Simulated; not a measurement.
# Preparing CaZnSi2O6 (C2/c) as a host crystal, part 4 of 4

Aim: the runs on the perfect crystal CaZnSi2O6 (C2/c) that a defect calculation needs first.

Plane-wave PAW DFT, PBEsol; relaxation of the host's cell and atoms; PAW set soft_1 (the session's first sound run).

So far. Step 3 (Dielectric tensors of the host): The principal values of the electronic dielectric tensor are 3.24, 3.29 and 3.39. The principal values of the static dielectric tensor are 8.80, 9.57 and 11.24.

**7. Defect free supercell relaxed from displaced atoms**

This step: plane-wave PAW DFT, PBEsol; relaxation of the defect-free supercell from random displacements, a test of the host's stability; PAW set soft_1.

pristine.rattled/input.yaml

```yaml
crystal:
  lattice:
    - [4.9118505836, -4.4640230355, 0.0099564922]
    - [4.9118505836, 4.4640230355, 0.0099564922]
    - [-2.9300546302, 0.0, 10.1041957012]
  atoms:
    - { symbol: Ca, position: [0.2989950433, 0.7010049567, 0.375] }
    - { symbol: Ca, position: [0.7010049567, 0.2989950433, 0.125] }
    - { symbol: Zn, position: [0.9056077211, 0.0943922789, 0.375] }
    - { symbol: Zn, position: [0.0943922789, 0.9056077211, 0.125] }
    - { symbol: Si, position: [0.1929925842, 0.379658229, 0.1151164434] }
    - { symbol: Si, position: [0.620341771, 0.8070074158, 0.1348835566] }
    - { symbol: Si, position: [0.8070074158, 0.620341771, 0.3848835566] }
    - { symbol: Si, position: [0.379658229, 0.1929925842, 0.3651164434] }
    - { symbol: O, position: [0.331884177, 0.3703575571, 0.4976873006] }
    - { symbol: O, position: [0.6296424429, 0.668115823, 0.2523126994] }
    - { symbol: O, position: [0.668115823, 0.6296424429, 0.0023126994] }
    - { symbol: O, position: [0.3703575571, 0.331884177, 0.2476873006] }
    - { symbol: O, position: [0.1098983974, 0.6113922776, 0.1626112502] }
    - { symbol: O, position: [0.3886077224, 0.8901016026, 0.0873887498] }
    - { symbol: O, position: [0.8901016026, 0.3886077224, 0.3373887498] }
    - { symbol: O, position: [0.6113922776, 0.1098983974, 0.4126112502] }
    - { symbol: O, position: [0.2049059436, 0.0258128526, 0.3218595288] }
    - { symbol: O, position: [0.9741871474, 0.7950940564, 0.4281404712] }
    - { symbol: O, position: [0.7950940564, 0.9741871474, 0.1781404712] }
    - { symbol: O, position: [0.0258128526, 0.2049059436, 0.0718595288] }
    - { symbol: Ca, position: [0.2989950433, 0.7010049567, 0.875] }
    - { symbol: Ca, position: [0.7010049567, 0.2989950433, 0.625] }
    - { symbol: Zn, position: [0.9056077211, 0.0943922789, 0.875] }
    - { symbol: Zn, position: [0.0943922789, 0.9056077211, 0.625] }
    - { symbol: Si, position: [0.1929925842, 0.379658229, 0.6151164434] }
    - { symbol: Si, position: [0.620341771, 0.8070074158, 0.6348835566] }
    - { symbol: Si, position: [0.8070074158, 0.620341771, 0.8848835566] }
    - { symbol: Si, position: [0.379658229, 0.1929925842, 0.8651164434] }
    - { symbol: O, position: [0.331884177, 0.3703575571, 0.9976873006] }
    - { symbol: O, position: [0.6296424429, 0.668115823, 0.7523126994] }
    - { symbol: O, position: [0.668115823, 0.6296424429, 0.5023126994] }
    - { symbol: O, position: [0.3703575571, 0.331884177, 0.7476873006] }
    - { symbol: O, position: [0.1098983974, 0.6113922776, 0.6626112502] }
    - { symbol: O, position: [0.3886077224, 0.8901016026, 0.5873887498] }
    - { symbol: O, position: [0.8901016026, 0.3886077224, 0.8373887498] }
    - { symbol: O, position: [0.6113922776, 0.1098983974, 0.9126112502] }
    - { symbol: O, position: [0.2049059436, 0.0258128526, 0.8218595288] }
    - { symbol: O, position: [0.9741871474, 0.7950940564, 0.9281404712] }
    - { symbol: O, position: [0.7950940564, 0.9741871474, 0.6781404712] }
    - { symbol: O, position: [0.0258128526, 0.2049059436, 0.5718595288] }
basis:
  ecutwfc: 420
  xc_grid: 2
hamiltonian:
  xc: pbesol
  pseudopotentials: { kind: paw, paw: { folder: soft_1 }, xc_functional: pbe }
kpoints:
  mp_grid: { grid: [1, 1, 1], shift: [0.25, 0.25, 0.25] }
scf:
  occupations: { method: fermi_dirac, width: 0.01 }
  max_iter: 80
output:
  forces: true
relax:
  f_tol: 0.01
  max_steps: 120
  random_displacement: { amplitude: 0.08, seed: 574 }
checkpoint:
  write: "../pristine.rattled.run"
  compress: false
  write_wavefunctions: false
  write_every: 100000
```

Run with:

```console
> dft run input.yaml --threads 4 --pin off --max-ram 15073MiB --backend cpu --events-out ev --progress --plain --runs-dir out
```

Numbers of over 12 decimals in the logs are rounded to 6 here.

What it wrote:

```text
[...]
Crystal: 40 atoms, lattice volume = 443.362 Å³
Basis set: ecut = 420 eV, 8653 PW (Γ), exchange–correlation on 90×90×144 points (8 copies of the dense FFT grid, shifted against one another)
Bands: 172, of which v1, the nominal top of the filled ones, is band 132 counted from 1 (131 counted from 0)
Symmetry: 1 space group operations
k-points: 1
[...]
SCF iter   1: F=—  HF=-38793.414523 eV  |F-HF|=—  |Δ(HF+E_count)|=         —  Δρ=1.03e-1  dr2=5.34e1  ethr=3.10e-3  ⟨swp⟩=8.0  Hψ=860  notcnv=0  defer=14
[...]
SCF iter  11: F=-38774.997045 eV  HF=-38774.997046 eV  |F-HF|=4.66e-7  |Δ(HF+E_count)|=   4.22e-7  Δρ=1.93e-5  dr2=9.40e-7  ethr=9.47e-10  ⟨swp⟩=4.0  Hψ=528  notcnv=0
SCF 1 converged in 11 iterations: F = -38774.997045 eV  dr2 = 9.40e-7
[...]
relax step   1: F+E_penalty+E_count = -38774.99704535 eV  Δ(F+E_penalty+E_count) = +0.000e0 eV  max|allowed force component| = 4.965e0 eV/Å  Δτ_max = 0.0000 Å  (11 SCF iters, dr2 threshold 2.50e-6 eV, accepted)
[...]
relax step   2: F+E_penalty+E_count = -38776.37604513 eV  Δ(F+E_penalty+E_count) = -1.379e0 eV  max|allowed force component| = 2.932e0 eV/Å  Δτ_max = 0.0988 Å  (7 SCF iters, dr2 threshold 1.00e-4 eV, accepted)
relax step   3: F+E_penalty+E_count = -38777.07481615 eV  Δ(F+E_penalty+E_count) = -6.988e-1 eV  max|allowed force component| = 1.475e-1 eV/Å  Δτ_max = 0.0880 Å  (7 SCF iters, dr2 threshold 1.00e-4 eV, accepted)
relax step   4: F+E_penalty+E_count = -38777.09110003 eV  Δ(F+E_penalty+E_count) = -1.628e-2 eV  max|allowed force component| = 2.983e-2 eV/Å  Δτ_max = 0.0341 Å  (7 SCF iters, dr2 threshold 1.36e-6 eV, accepted)
SCF iter   1: F=—  HF=-38777.091735 eV  |F-HF|=—  |Δ(HF+E_count)|=         —  Δρ=4.71e-4  dr2=7.14e-4  ethr=3.95e-6  ⟨swp⟩=5.0  Hψ=395  notcnv=0  defer=35
[...]
SCF iter   6: F=-38777.091522 eV  HF=-38777.091522 eV  |F-HF|=1.14e-7  |Δ(HF+E_count)|=   2.67e-8  Δρ=5.84e-6  dr2=9.24e-8  ethr=3.79e-11  ⟨swp⟩=5.0  Hψ=551  notcnv=0
SCF 5 converged in 6 iterations: F = -38777.091522 eV  dr2 = 9.24e-8
relax step   5: F+E_penalty+E_count = -38777.09152191 eV  Δ(F+E_penalty+E_count) = -4.219e-4 eV  max|allowed force component| = 6.501e-3 eV/Å  Δτ_max = 0.0054 Å  (6 SCF iters, accepted)
SCF converged after 6 iterations
Free energy (F): -38777.091522 eV
[...]
Internal energy: -38777.091522 eV  (E = F + TS)
E sigma→0 (E₀):  -38777.091522 eV
Fermi energy:    9.204730 eV
[...]
--- Forces (eV/Å), atoms counted from 1 ---
  atom   1  Ca    -0.00109871    -0.00237906    -0.00173477
  atom   2  Ca    -0.00000647     0.00281124     0.00315034
  atom   3  Zn     0.00082722     0.00164353    -0.00127186
  atom   4  Zn     0.00005302    -0.00107046     0.00080511
  atom   5  Si     0.00121519    -0.00401144     0.00201326
  atom   6  Si    -0.00090930    -0.00262617    -0.00144810
  atom   7  Si    -0.00296919     0.00331890    -0.00650049
  atom   8  Si     0.00001129     0.00485231    -0.00205282
  atom   9  O      0.00023190    -0.00224619     0.00091776
  atom  10  O      0.00108997    -0.00295560     0.00159364
  atom  11  O     -0.00051141     0.00125210    -0.00018146
  atom  12  O     -0.00055238     0.00117155    -0.00063051
  atom  13  O     -0.00327640     0.00193661     0.00407416
  atom  14  O      0.00293344     0.00234714    -0.00327037
  atom  15  O      0.00244069    -0.00142557    -0.00278266
  atom  16  O     -0.00226855    -0.00233888     0.00548073
  atom  17  O     -0.00115902     0.00043107     0.00236805
  atom  18  O      0.00264715    -0.00202487    -0.00010306
  atom  19  O      0.00134559     0.00172316    -0.00073747
  atom  20  O     -0.00149970    -0.00031551     0.00040479
  atom  21  Ca    -0.00033180    -0.00195495     0.00197986
  atom  22  Ca    -0.00009692     0.00235257    -0.00043795
  atom  23  Zn     0.00034625     0.00113951     0.00055623
  atom  24  Zn     0.00111001     0.00024363     0.00061858
  atom  25  Si     0.00070581    -0.00476696     0.00307700
  atom  26  Si    -0.00204589    -0.00395251    -0.00194110
  atom  27  Si    -0.00019695     0.00273720     0.00221874
  atom  28  Si     0.00064727     0.00342228     0.00568029
  atom  29  O      0.00113161    -0.00342315    -0.00314527
  atom  30  O     -0.00021904    -0.00121420    -0.00148368
  atom  31  O     -0.00096536     0.00322221     0.00324324
  atom  32  O      0.00169928     0.00216713    -0.00255226
  atom  33  O     -0.00144208     0.00121040     0.00269688
  atom  34  O      0.00174360     0.00129243    -0.00173573
  atom  35  O      0.00239978    -0.00043018    -0.00600112
  atom  36  O     -0.00335684    -0.00082576     0.00034413
  atom  37  O     -0.00183781    -0.00107010    -0.00041009
  atom  38  O      0.00208770    -0.00002320    -0.00327933
  atom  39  O      0.00223525     0.00044110    -0.00199762
  atom  40  O     -0.00219557    -0.00070519     0.00251200
  max |Σ_I F_I| component: 4.39e-5 eV/Å
--- Relaxed structure (5 steps of the walk, 5 accepted, 0 SCFs on fresh bases) ---
  F+E_penalty+E_count = -38777.09152191 eV   max|allowed force component| = 6.501e-3 eV/Å
  atoms:
    - { symbol: Ca, position: [0.298130, 0.701838, 0.373962] }
    - { symbol: Ca, position: [0.700270, 0.299560, 0.123941] }
    - { symbol: Zn, position: [0.904928, 0.094941, 0.373956] }
    - { symbol: Zn, position: [0.093466, 0.906430, 0.123961] }
    - { symbol: Si, position: [0.191956, 0.380177, 0.114429] }
    - { symbol: Si, position: [0.619726, 0.807872, 0.133518] }
    - { symbol: Si, position: [0.806419, 0.621222, 0.383525] }
    - { symbol: Si, position: [0.378663, 0.193511, 0.364430] }
    - { symbol: O, position: [0.332151, 0.369852, 0.497683] }
    - { symbol: O, position: [0.630025, 0.667710, 0.250268] }
    - { symbol: O, position: [0.666209, 0.631524, 0.000258] }
    - { symbol: O, position: [0.368310, 0.333712, 0.247694] }
    - { symbol: O, position: [0.108646, 0.612108, 0.160861] }
    - { symbol: O, position: [0.387807, 0.891207, 0.087057] }
    - { symbol: O, position: [0.889761, 0.389307, 0.337060] }
    - { symbol: O, position: [0.610583, 0.110171, 0.410851] }
    - { symbol: O, position: [0.203945, 0.026326, 0.321091] }
    - { symbol: O, position: [0.973542, 0.795987, 0.426832] }
    - { symbol: O, position: [0.794477, 0.975019, 0.176830] }
    - { symbol: O, position: [0.024802, 0.205432, 0.071119] }
    - { symbol: Ca, position: [0.298083, 0.701773, 0.873952] }
    - { symbol: Ca, position: [0.700307, 0.299558, 0.623983] }
    - { symbol: Zn, position: [0.904928, 0.094913, 0.873983] }
    - { symbol: Zn, position: [0.093453, 0.906386, 0.623957] }
    - { symbol: Si, position: [0.191937, 0.380165, 0.614403] }
    - { symbol: Si, position: [0.619732, 0.807881, 0.633521] }
    - { symbol: Si, position: [0.806399, 0.621190, 0.883518] }
    - { symbol: Si, position: [0.378633, 0.193477, 0.864413] }
    - { symbol: O, position: [0.332139, 0.369812, 0.997688] }
    - { symbol: O, position: [0.630057, 0.667687, 0.750263] }
    - { symbol: O, position: [0.666230, 0.631540, 0.500256] }
    - { symbol: O, position: [0.368265, 0.333672, 0.747682] }
    - { symbol: O, position: [0.108568, 0.612072, 0.660864] }
    - { symbol: O, position: [0.387816, 0.891239, 0.587064] }
    - { symbol: O, position: [0.889771, 0.389272, 0.837108] }
    - { symbol: O, position: [0.610567, 0.110165, 0.910878] }
    - { symbol: O, position: [0.203908, 0.026306, 0.821101] }
    - { symbol: O, position: [0.973551, 0.795938, 0.926853] }
    - { symbol: O, position: [0.794465, 0.975040, 0.676858] }
    - { symbol: O, position: [0.024791, 0.205421, 0.571072] }
```

Run time: 16 s. Hardware: 4 threads of Arm Neoverse V2, shared host; peak memory 0.74 GiB; 57 s of CPU time.

Step by step:

```tsv
step	energy less that of the first step (eV)	largest force component (eV/Å)
1	0.0000	4.9647
2	-1.3790	2.9317
3	-2.0778	0.1475
4	-2.0941	0.0298
5	-2.0945	0.0065
```

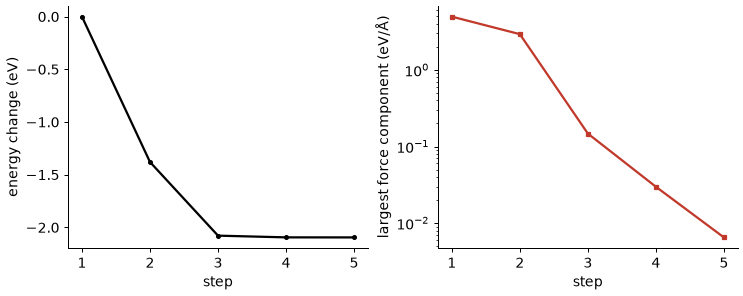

Energy and largest force along the relaxation.

The atoms that moved most (Å, from the sites as typed, ahead of the random displacement, the mean shift of all atoms taken out):

```tsv
atom	dx	dy	dz	length
O32	-0.004	0.011	0.010	0.015
O12	-0.003	0.011	0.010	0.015
O29	-0.004	-0.010	0.010	0.015
O30	0.004	-0.010	-0.010	0.015
O31	0.004	0.010	-0.010	0.015
O11	0.004	0.010	-0.010	0.015
O9	-0.004	-0.010	0.010	0.015
O10	0.003	-0.010	-0.010	0.015
```

Final coordinates:

```xyz
40
Lattice="4.9119 -4.4640 0.0100 4.9119 4.4640 0.0100 -2.9301 0.0000 10.1042" Properties=species:S:1:pos:R:3 pbc="T T T"
Ca    3.8160    1.8022    3.7885
Ca    4.5479   -1.7888    1.2623
Zn    3.8155   -3.6158    3.7885
Zn    4.5481    3.6291    1.2625
Si    2.4749    0.8402    1.1619
Si    6.6209    0.8399    1.3633
Si    5.8886   -0.8267    3.8894
Si    1.7426   -0.8265    3.6880
O     1.9899    0.1683    5.0357
O     5.6410    0.1682    2.5417
O     6.3735   -0.1548    0.0155
O     2.7225   -0.1544    2.5097
O     3.0689    2.2475    1.6325
O     6.0272    2.2472    0.8924
O     5.2950   -2.2340    3.4185
O     2.3364   -2.2339    4.1585
O     0.1902   -0.7929    3.2467
O     7.4410   -0.7926    4.3304
O     8.1734    0.8059    1.8043
O     0.9225    0.8063    0.7209
Ca    2.3504    1.8021    8.8405
Ca    3.0829   -1.7890    6.3148
Zn    2.3503   -3.6159    8.8409
Zn    3.0828    3.6290    6.3145
Si    1.0098    0.8403    6.2137
Si    5.1560    0.8399    6.4154
Si    4.4234   -0.8268    8.9415
Si    0.2773   -0.8265    8.7399
O     0.5246    0.1682   10.0878
O     4.1760    0.1680    7.5937
O     4.9087   -0.1549    5.0676
O     1.2571   -0.1544    7.5617
O     1.6033    2.2477    6.6847
O     4.5624    2.2473    5.9445
O     3.8297   -2.2342    8.4710
O     0.8712   -2.2338    9.2109
O    -1.2751   -0.7928    8.2989
O     5.9757   -0.7929    9.3827
O     6.7083    0.8061    6.8567
O    -0.5425    0.8063    5.7725
```

The relaxation ends 52 meV an atom lower than the displaced start, with a largest force component of 0.0065 eV/Å.

**8. Summary of results**

| Quantity | Value |
| --- | --- |
| primitive cell vectors, lengths | 6.637, 6.637, 5.260 Å |
| electronic dielectric constant | principal values (3.24, 3.29, 3.39) |
| static dielectric constant | principal values (8.80, 9.57, 11.24) |
| gap on the k-mesh of the response run (PBEsol) | 4.16 eV |
| supercell relaxed in its symmetry less the displaced and relaxed one | 0.000 eV |
| energy an atom at one point at (¼, ¼, ¼) less that on the dense mesh | 0.002 eV |

**Reading.** Step 7: The energy fell by 2.094 eV from the randomly displaced start; against the sites as typed, O32 ends farthest off, by 0.02 Å, once the mean shift is taken out. The displaced cell ends within 0.01 eV of the symmetric one relaxed in its symmetry, so no lower structure shows in this supercell. The k-mesh can miss the band edges, so this gap is an upper bound at this level. All at zero temperature.

[Logs are printed without paths, hosts, clocks, repeated set-up lines and the standing remarks that a program may print on its own settings, such as how far it seeks lower states.]

[Hosts, paths, dates, database ids (printed as entryN), source tags and the programs' standing remarks are cut or masked in the printed files.]

[Runs of the host that timed out are not shown.]

[For some hosts the program warned that the k-mesh of the response run may be too coarse for force constants and the static dielectric constant; such warnings are not always shown.]
